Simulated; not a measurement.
# Magnetic order in a calculation of KRuF₆

KRuF₆ in the trigonal space group R3̄m. Collinear spins, PBEsol. Arrows show the moments; their direction in space is only a way to draw them. Other atoms are drawn small. Thin lines mark a cell that repeats in the calculation.

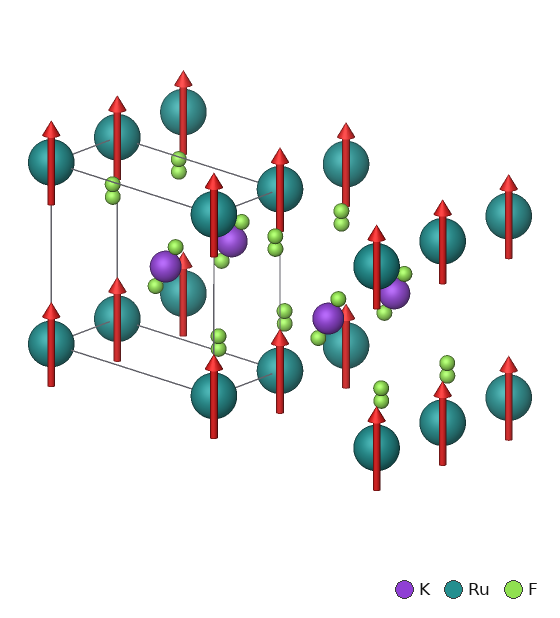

The Ru atoms carry 1.53 μB each, as the program attributes them to the atoms. Weaker moments, up to 0.13 μB on F, have no arrow. The cell that ran holds one such atom, so the moments of all Ru atoms are parallel by construction. Without a Hubbard U, PBEsol tends to make the moments of such a compound too small and may leave it a metal where the real one insulates. One run doesn't tell whether another order has a lower energy.

Measured cost: 4.9 s on 4 threads of AMD EPYC 9R14 (Zen 4), shared host (SCF, PBEsol, spin-polarised, KRuF6, 8 atoms, k-mesh 6×6×6, cutoff 420 eV).
